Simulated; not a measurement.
**Al$_{3}$Cu: single-point calculation**

- system: Al$_{3}$Cu (Cm, 8 atoms in the cell)
- method: DFT PBEsol, scalar-relativistic, plane waves, PAW, no spin polarisation

The structure derives from a Materials Project entry. It belongs to a series of runs on one base structure; here: the crystal above the cut slid by 0.1667 of the vector 1 a1 + -1 a2 (3.931 Å). Figures and captions count atoms from 1; the log counts them from 0 in places.

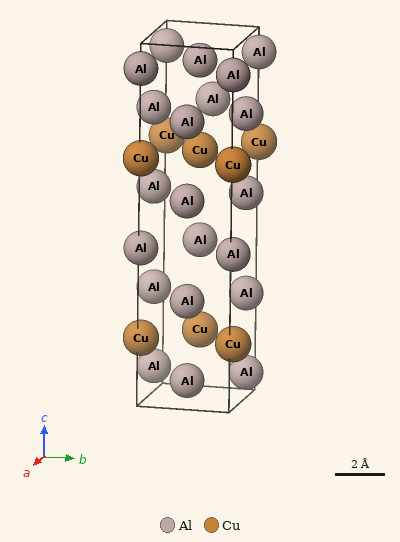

Fig. 1: The input geometry (spheres-only view of the cell 2 times as large as that of the calculation, set on its symmetry axes, seen slightly off an axis). An atom can appear more than once, as a periodic image.

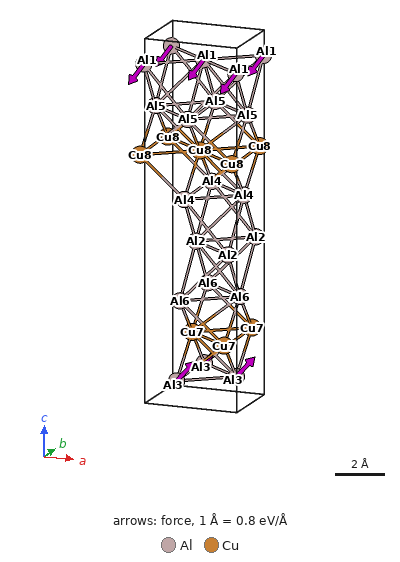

Fig. 2: Forces on the atoms as pink arrows (ball-and-stick view of the cell 2 times as large as that of the calculation, set on its symmetry axes, seen slightly off an axis; atoms are numbered from 1 in the order of the input); the smallest are left out. The largest act on Al3 (0.97 eV/Å); Al1 (0.92 eV/Å). The geometry is not a stationary point of this energy.

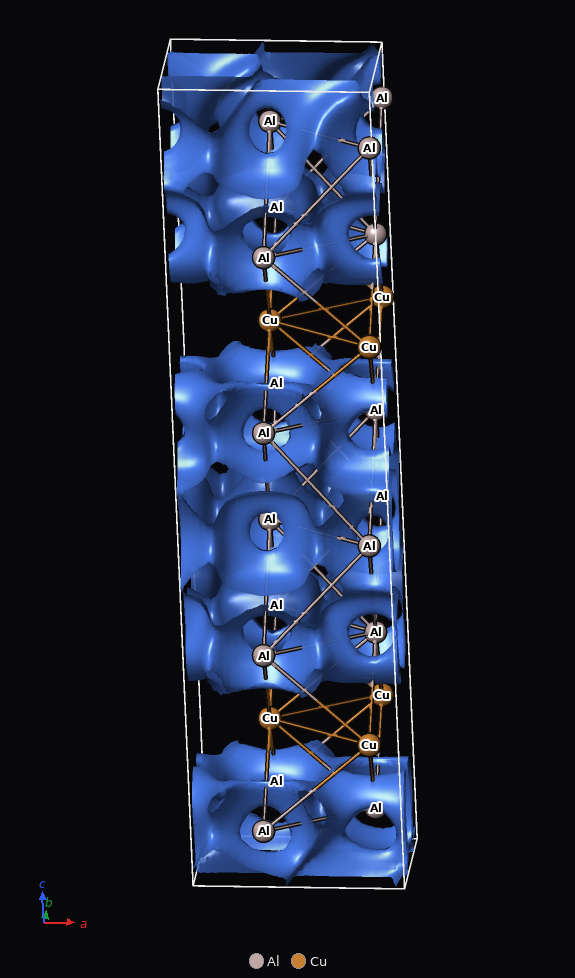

Fig. 3: Isosurface of the electron localisation function at 0.55 (blue), seen at an oblique angle. Core shells and regions of very low density are left out. Sticks mark near contacts. The outline is the cell set on symmetry axes. The ELF exceeds this value in sheets that run through the cell in two directions, counted in one cell of 16 atoms. Al–Cu (2.58 Å): the ELF is about 0.45 at the midpoint (nearly free electrons, as in a simple metal). In a PAW calculation such maps are meaningful between the atoms, not at the nuclei.

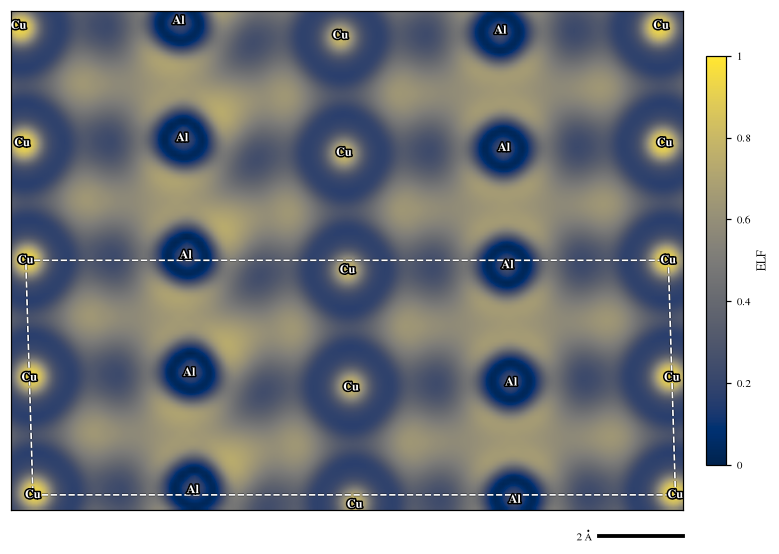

Fig. 4: ELF on the (110) plane of the conventional cell. Atoms in the plane: Al and Cu. Cu–Cu (2.78 Å): the ELF is about 0.25 at the midpoint (no shared electron pair). Al–Al (2.78 Å): the ELF peaks at about 0.70 between the atoms. The strong features right at Cu lie inside the PAW spheres (semicore, d or f shells) and say nothing about bonding.

These pictures come from the run below.

The input:
```yaml
crystal:
  lattice:
    - [-2.7796830107, 0.0, 0.0]
    - [0.0, -2.7796830107, 0.0]
    - [-0.4633731579, 0.4633731579, 15.2059142465]
  atoms:
    - { symbol: Al, position: [-0.011643995, 1.011643995, 0.06985] }
    - { symbol: Al, position: [-0.094993995, 1.094993995, 0.56985] }
    - { symbol: Al, position: [0.3449366251, 0.6550633749, 0.9301942105] }
    - { symbol: Al, position: [0.4282866251, 0.5717133749, 0.4301942105] }
    - { symbol: Al, position: [0.4650753849, 0.5349246151, 0.2095057895] }
    - { symbol: Al, position: [0.3817253849, 0.6182746151, 0.7095057895] }
    - { symbol: Cu, position: [-0.136668995, 0.136668995, 0.81985] }
    - { symbol: Cu, position: [-0.053318995, 0.053318995, 0.31985] }
basis:
  ecutwfc: 420
kpoints:
  mp_grid: { grid: [17, 17, 3] }
hamiltonian:
  xc: pbesol
scf:
  occupations: { method: gaussian, width: 0.15 }
output:
  forces: true
  stress: true
  eigenvalues: true
  write_density: true
  write_potential: true
  elf: true
  volumetric_format: npy
```

Launched with:
```bash
dft run input.yaml --threads 2 --pin off --max-ram 5120MiB --backend cpu --events-out ev --progress --plain --runs-dir out
```

Output:
```
Engine: dft, aarch64-unknown-linux-gnu
Pseudopotentials: kind: paw
Pseudopotential: Al, paw, valence charge 3, recommended cutoff 420 eV (normal), Al.paw
Pseudopotential: Cu, paw, valence charge 19, recommended cutoff 420 eV (normal), Cu.paw
Functional definition: PBEsol
  exchange = pbesol_x
  correlation = pbesol_c
Crystal: 8 atoms, lattice volume = 117.491 Å³
Basis set: ecut = 420 eV, 2331 PW (Γ), exchange–correlation on 40×40×216 points (8 copies of the dense FFT grid, shifted against one another)
Bands: 36, of which v1, the nominal top of the filled ones, is band 28 counted from 1 (27 counted from 0)
Symmetry: 2 space group operations
Space group: Cm (ITA 8), of the structure as read, at distance tolerance 4.9e-5 Å
k-points: 234 of 867 (time reversal used)
Non-local potential: Al, projectors of the file, l = 0: 2, l = 1: 2, l = 2: 1
Non-local potential: Cu, projectors of the file, l = 0: 3, l = 1: 2, l = 2: 3, l = 3: 1
PAW form: soft (Blöchl's): semilocal exchange-correlation on the pseudo side does not see the compensation charge
PAW frozen core: Al, regenerated for the run's functional, and the local potential with it (the file was generated under x = pbe(κ = 0.804, μ = 0.2195149727645171), c = pbe(β = 0.06672455060314922))
PAW frozen core: Cu, regenerated for the run's functional, and the local potential with it (the file was generated under x = pbe(κ = 0.804, μ = 0.2195149727645171), c = pbe(β = 0.06672455060314922))
PAW one-centre angular grid: Al, 110 points (default); XC on 64 Gauss nodes
PAW one-centre angular grid: Cu, 590 points (default); XC on 64 Gauss nodes
Initial density: superposition of atomic densities (neutral atoms: chi_scale 0, normalization atom), corrected by the library's trained network
Initial wavefunctions: pseudopotential atomic-orbital guess
Functional: x = pbesol(κ = 0.804, μ = 0.12345679012345678), c = pbesol(β = 0.046)
SCF iter   1: F=—  HF=-16325.468136 eV  |F-HF|=—  |Δ(HF+E_count)|=         —  Δρ=8.26e-3  dr2=5.55e-2  ethr=1.77e-3  ⟨swp⟩=7.4  Hψ=39594  notcnv=0
preconditioner: auto → Kerker (q_TF=auto, 2.411 Å⁻¹)  [metal: Δε(μ)=0.004 eV  Ē_g=7.213 eV  σ=0.150 eV  W_gap=0.02  n_scr=26 (ndim 8)  ℏωp=21.7 eV  f_vac=0.000  D(μ)=2.32/eV (n_scr^D=8)]
SCF iter   2: F=—  HF=-16325.458564 eV  |F-HF|=—  |Δ(HF+E_count)|=   9.57e-3  Δρ=1.61e-3  dr2=2.23e-2  ethr=9.91e-5  ⟨swp⟩=2.2  Hψ=14445  notcnv=0  defer=2
SCF iter   3: F=—  HF=-16325.456799 eV  |F-HF|=—  |Δ(HF+E_count)|=   1.77e-3  Δρ=1.20e-3  dr2=1.04e-2  ethr=3.99e-5  ⟨swp⟩=1.0  Hψ=7908  notcnv=0  defer=2
SCF iter   4: F=—  HF=-16325.455258 eV  |F-HF|=—  |Δ(HF+E_count)|=   1.54e-3  Δρ=5.08e-4  dr2=2.70e-4  ethr=1.86e-5  ⟨swp⟩=2.0  Hψ=9909  notcnv=0  defer=2
SCF iter   5: F=—  HF=-16325.455229 eV  |F-HF|=—  |Δ(HF+E_count)|=   2.86e-5  Δρ=8.79e-5  dr2=3.32e-5  ethr=4.82e-7  ⟨swp⟩=2.1  Hψ=10365  notcnv=0  defer=2
SCF iter   6: F=—  HF=-16325.455195 eV  |F-HF|=—  |Δ(HF+E_count)|=   3.45e-5  Δρ=4.34e-5  dr2=2.06e-6  ethr=5.92e-8  ⟨swp⟩=2.2  Hψ=11479  notcnv=0  defer=2
SCF iter   7: F=—  HF=-16325.455195 eV  |F-HF|=—  |Δ(HF+E_count)|=   1.20e-7  Δρ=2.29e-5  dr2=4.22e-7  ethr=3.68e-9  ⟨swp⟩=2.1  Hψ=11800  notcnv=0  defer=1
SCF iter   8: F=-16325.455195 eV  HF=-16325.455195 eV  |F-HF|=1.67e-8  |Δ(HF+E_count)|=   8.75e-8  Δρ=3.70e-6  dr2=1.81e-8  ethr=1.79e-10  ⟨swp⟩=12.1  Hψ=55124  notcnv=0
SCF 1 converged in 8 iterations: F = -16325.455195 eV  dr2 = 1.81e-8
  greatest PAW one-centre occupation: 1.000 electrons in one spin orbital (limit 2), on the Cu atom at site 7 (counted from 0), in its partial waves of l = 0
SCF converged after 8 iterations
Free energy (F): -16325.455195 eV
Harris-Foulkes:  -16325.455195 eV  (|F-HF|=1.67e-8)
Internal energy: -16325.428424 eV  (E = F + TS)
E sigma→0 (E₀):  -16325.441809 eV
Entropy (-TS):   -0.026771 eV (-3.346 meV/atom)
Fermi energy:    10.247289 eV
--- Per-component energies (eV) ---
  E_band       = -904.131793
  E_kinetic    = 741.946530
  E_local      = -15123.950831  (includes V_loc(G=0)·N_el)
  E_nonlocal   = 839.235124
  E_hartree    = 6980.043325
  E_xc         = -417.674986
  E_vxc        = -409.935264  (∫ρ·V_xc dr)
  E_paw        = -5976.176631  (= ΣΔE_a)
  E_vpaw       = -911.521960  (= ΣTr[D̂ρ^β])
  E_aug_tail   = 0.000509  (compensation charges beyond the density's cutoff)
  E_ewald      = -3369.378702
  E_core_change = 0.527239  (= ΣΔE_core)
  E_smearing   = -0.026771  (= −TS)
  E_closure    = 0.000000  (closes the sum)
  Σ components = -16325.455195   (vs F -16325.455195, Δ=0.00e0)
--- Forces (eV/Å), atoms counted from 1 ---
  atom   1  Al     0.36061009    -0.36061009     0.76488362
  atom   2  Al    -0.00622911     0.00622911     0.00844172
  atom   3  Al    -0.44109289     0.44109289    -0.74418759
  atom   4  Al     0.01235714    -0.01235714     0.01242957
  atom   5  Al    -0.00405200     0.00405200    -0.04989333
  atom   6  Al     0.00327871    -0.00327871    -0.01245759
  atom   7  Cu     0.03454961    -0.03454961     0.03417494
  atom   8  Cu     0.04057463    -0.04057463    -0.01337510
  max |Σ_I F_I| component: 1.62e-5 eV/Å
--- Stress (GPa, compression-positive) ---
        0.460230      -0.543163       1.497646
       -0.543163       0.460230      -1.497646
        1.497646      -1.497646       1.910268
  P = ⅓ Tr σ = 0.9436 GPa (9.436 kbar)
--- Band table (eV; the first three rows and the last of 234) ---
  k-point 0: bands = ["-103.1489", "-103.1450", "-60.7084", "-60.7038", "-60.6290", "-60.6289", "-60.6254", "-60.6247", "-1.0224", "-0.3881", "-0.3665", "1.3920", "1.6555", "4.2557", "4.5882", "5.6605", "5.6657", "5.7475", "6.5589", "6.5589", "6.5644", "6.5646", "6.6560", "6.9569", "6.9616", "8.3450", "10.6575", "14.1832", "15.6574", "16.5635", "16.5816", "16.8550", "16.9000", "17.2524", "17.3742", "17.5185"]
  k-point 1: bands = ["-103.1489", "-103.1450", "-60.7084", "-60.7038", "-60.6290", "-60.6289", "-60.6254", "-60.6247", "-0.9506", "-0.7347", "0.1194", "0.7487", "2.4178", "3.3898", "5.2846", "5.6605", "5.6657", "5.6661", "6.5589", "6.5589", "6.5644", "6.5647", "6.9146", "6.9569", "6.9616", "7.7144", "11.4839", "12.9919", "16.5640", "16.5804", "16.8221", "16.9043", "16.9843", "17.1026", "17.2641", "17.6718"]
  k-point 2: bands = ["-103.1489", "-103.1449", "-60.7083", "-60.7038", "-60.6296", "-60.6289", "-60.6259", "-60.6249", "-0.9554", "-0.3271", "-0.2949", "1.4501", "1.7247", "4.3104", "4.6291", "5.6731", "5.6783", "5.7670", "6.5165", "6.5624", "6.5670", "6.5680", "6.6718", "6.9392", "6.9440", "8.4382", "10.7036", "14.2410", "15.1583", "15.3676", "15.7238", "16.2139", "16.8867", "17.0172", "17.3928", "17.5837"]
  k-point 233: bands = ["-103.1463", "-103.1424", "-60.7050", "-60.7004", "-60.6477", "-60.6476", "-60.6441", "-60.6434", "4.7747", "4.7812", "5.4804", "5.4911", "5.5139", "5.5315", "6.2776", "6.2975", "7.2737", "7.2859", "7.4998", "7.5674", "7.8443", "8.1067", "8.6949", "8.8444", "9.0587", "9.6941", "9.7588", "9.7650", "10.3262", "10.4095", "10.8952", "11.0004", "11.4666", "11.5108", "11.6202", "12.2278"]
```

Summary:

```tsv
quantity	value
outcome	converged
space group (tolerance 0.01 Å)	Cm (8)
electrons treated	56
free energy	−16325.4552 eV
Fermi energy	10.247 eV
gap on the k-point mesh	none (metallic)
pressure	0.94 GPa
largest force (length of the vector)	0.971 eV/Å
hardware	2 threads of Arm Neoverse V2, 24 GiB of memory available, shared host
wall time	64 s (CPU time 2.1 min)
peak memory	0.88 GiB
```
